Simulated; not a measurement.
Input

```
crystal:
  lattice:
    - [3.0299525574, 0.0, 0.0]
    - [0.0, 3.0299525574, 0.0]
    - [0.0, 0.0, 3.8766]
  atoms:
    - { symbol: Hg, position: [0.0, 0.0, 0.0] }
    - { symbol: Pd, position: [0.5, 0.5, 0.5] }
basis:
  ecutwfc: 500
kpoints:
  mp_grid: { grid: [16, 16, 14] }
hamiltonian:
  xc: r2scan
scf:
  occupations: { method: gaussian, width: 0.15 }
output:
  forces: true
  stress: true
  eigenvalues: true
  write_density: true
  write_potential: true
  elf: true
  volumetric_format: npy
```

Run with:

```sh
dft run input.yaml --threads 1 --pin off --max-ram 2560MiB --backend cpu --events-out ev --progress --plain --runs-dir out
```

Below, planes, directions and counts refer to the conventional cell (a = 3.03 Å, b = 3.03 Å, c = 3.88 Å, α = 90.00°, β = 90.00°, γ = 90.00°).

Space group P4/mmm; changed on purpose from its base cell (strain +0.000 along x and y, +0.050 along z, atoms carried along); computed pressure about −2 GPa in this cell.

Method: DFT r2SCAN, scalar-relativistic, plane waves, PAW.

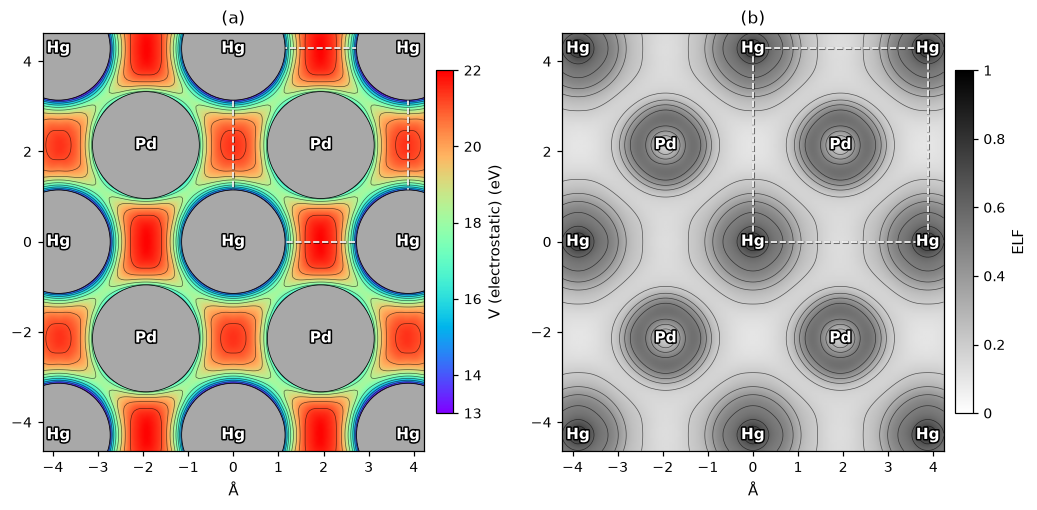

HgPd. (a) electrostatic potential energy of an electron; (b) ELF on the (11̄0) plane of the conventional cell. Grey discs cover the atomic cores in the potential map.

In a PAW calculation such maps are meaningful between the atoms, not at the nuclei.

What do the fields say about this system?

Answer.
- Atoms in the plane: Hg and Pd.
- Hg–Pd (2.89 Å): the ELF is about 0.20 at the midpoint: no shared electron pair shows on this line.
- The features right at Hg and Pd lie inside the PAW spheres, where the map follows smoothed inner orbitals and isn't to be read closely.
- Outside the cores the potential energy rises away from the atoms and is highest about 1.9 Å from the nearest atoms; its zero is arbitrary.

Does the calculation give a band gap?

Answer. It is gapless in this calculation (a metal or semimetal).

Cost: the r2SCAN single point behind this (2 atoms in its input) took 48 s of wall time on one thread of Arm Neoverse V1, with a peak memory of 0.59 GiB. The host was shared, so the time is rough. The program was a development build.
